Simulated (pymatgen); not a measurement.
# Ti₃Al: X-ray and neutron lines compared

Ti₃Al in the cubic space group Fm3̄m, with a = 6.464 Å (computed by DFT). Both patterns were computed from this one structure by kinematic theory, for X-rays of 1 Å and neutrons of 1 Å (nuclear scattering alone). The axis d doesn’t depend on the wavelength, so lines of the same planes stand at the same place.

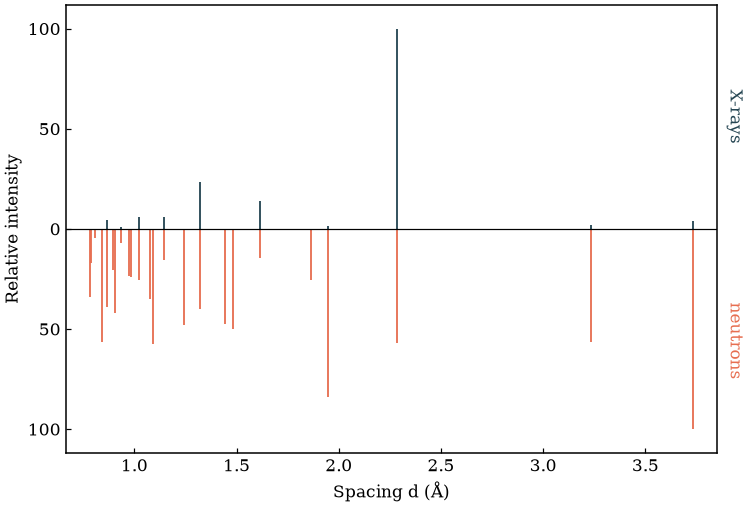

In the range that both cover, (220) (d = 2.285 Å) is the strongest line with X-rays and (111) (d = 3.732 Å) with neutrons. (111) goes from 4 % with X-rays to 100 % with neutrons. (220) goes from 100 % with X-rays to 57 % with neutrons. X-rays scatter from electrons, so Ti with 22 of them outweighs Al with 13, and the atoms' scattering falls off towards small d. Neutrons scatter from nuclei, without such a fall-off, and with scattering lengths that have nothing to do with the number of electrons: −3.4 fm for Ti and 3.4 fm for Al. The negative sign of Ti means a phase opposite to that of the other nuclei. The X-ray pattern was computed with B factors of 1.5 to 1.7 Å², the neutron pattern with the atoms at rest. Both patterns are scaled to their strongest line in the range shown; lines under about 1 % are missing. The run says nothing on whether this crystal structure is the stable one.

Run times and hardware (pymatgen, Ti3Al), all on 1 thread of Arm Neoverse V2, shared host:

| run | wall time |
| --- | --- |
| X-ray powder pattern | 1.4 s |
| neutron powder pattern | 1.4 s |
